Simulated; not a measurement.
# Li₃In₂ seen along its three axes

Li₃In₂ in the trigonal space group R3̄m, with a = 4.738 Å and c = 14.624 Å. The picture shows the structure after relaxing cell and atoms with r²SCAN.

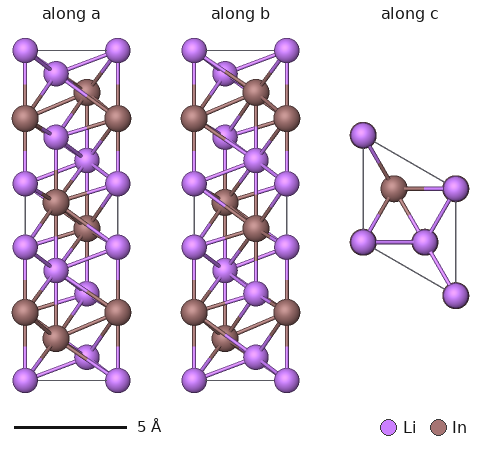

Down c the outline of the cell is a rhombus with angles of 60° and 120°, 4.74 Å on a side. The other two views show the cell's height c = 14.62 Å.

Atoms that lie behind one another merge in such a view: the 34 balls drawn show at 22 places down a, 22 places down b and 6 places down c.

The structure is taken as given: this run doesn't tell whether it is the form that the compound takes at room conditions.

Cost of the run (cell relaxation, r2SCAN, Li3In2, 5 atoms, k-mesh 10×10×10, cutoff 500 eV): 26 s of wall time on 4 threads of Arm Neoverse V1, shared host.
